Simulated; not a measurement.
# CrCuSe2: the cost of one run

Method: DFT PBE+U (U_eff = 3.7 eV on Cr 3d), scalar-relativistic, plane waves, PAW.

These runs use a low cutoff (300 eV) and a coarse mesh on purpose, to show what cheap settings give: their numbers aren't properties of the material.

### Step 1. Starting point

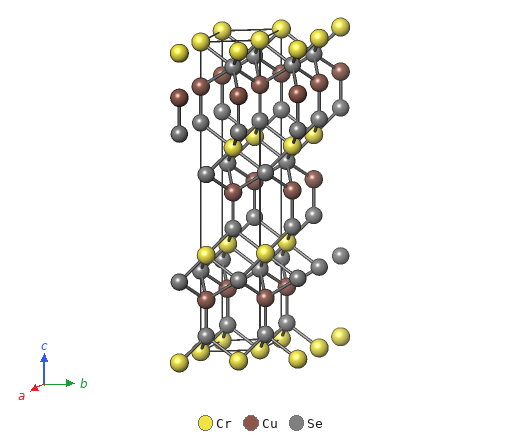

The starting structure, seen slightly off an axis (chromium yellow, copper brown, selenium grey). 2×2×1 cells are drawn. Atoms on the faces are drawn again on the opposite ones. The cell drawn here is the conventional one.

Coordinates:

```cif
data_structure
_symmetry_space_group_name_H-M 'P 1'
_symmetry_Int_Tables_number 1
_cell_length_a 6.7965
_cell_length_b 6.7965
_cell_length_c 6.7965
_cell_angle_alpha 31.380
_cell_angle_beta 31.380
_cell_angle_gamma 31.380
_cell_volume 75.56
loop_
_atom_site_label
_atom_site_type_symbol
_atom_site_fract_x
_atom_site_fract_y
_atom_site_fract_z
_atom_site_occupancy
Cr1 Cr 0.00000 0.00000 0.00000 1
Cu1 Cu 0.14400 0.14400 0.14400 1
Se1 Se 0.26100 0.26100 0.26100 1
Se2 Se 0.73900 0.73900 0.73900 1
```

The moments start at Cr 4.00; Cu 1.00 μB.

### Step 2. Seeding the open shells on a coarse mesh

The input, input.yaml:

```yaml
crystal:
  lattice:
    - [1.838, 1.0611697948, 6.4566666667]
    - [-1.838, 1.0611697948, 6.4566666667]
    - [0.0, -2.1223395895, 6.4566666667]
  atoms:
    - { symbol: Cr, position: [0.0, 0.0, 0.0], spin: 4.0 }
    - { symbol: Cu, position: [0.144, 0.144, 0.144], spin: 1.0 }
    - { symbol: Se, position: [0.261, 0.261, 0.261] }
    - { symbol: Se, position: [0.739, 0.739, 0.739] }
basis:
  ecutwfc: 300
  ecutrho_ratio: 4
kpoints:
  mp_grid: { grid: [5, 5, 5] }
hamiltonian:
  xc: pbe
  hubbard: { sites: [{ species: Cr, l: d, u_eff: 3.7 }] }
scf:
  occupations: { method: gaussian, width: 0.05 }
output:
  forces: true
  stress: true
  eigenvalues: true
  populations: true
  hubbard: { sites: [{ species: Cr, l: d }] }
magnetization:
  spin_polarized: true
```

Started as:

```bash
$ dft run input.yaml --threads 1 --pin off --max-ram 2560MiB --backend cpu --events-out ev --progress --plain --runs-dir out
```

**Question.** How long does this run take on 1 thread of AMD EPYC (Zen 3), shared host, and how much memory does it need?

About 40 s, with a peak of 0.43 GiB.
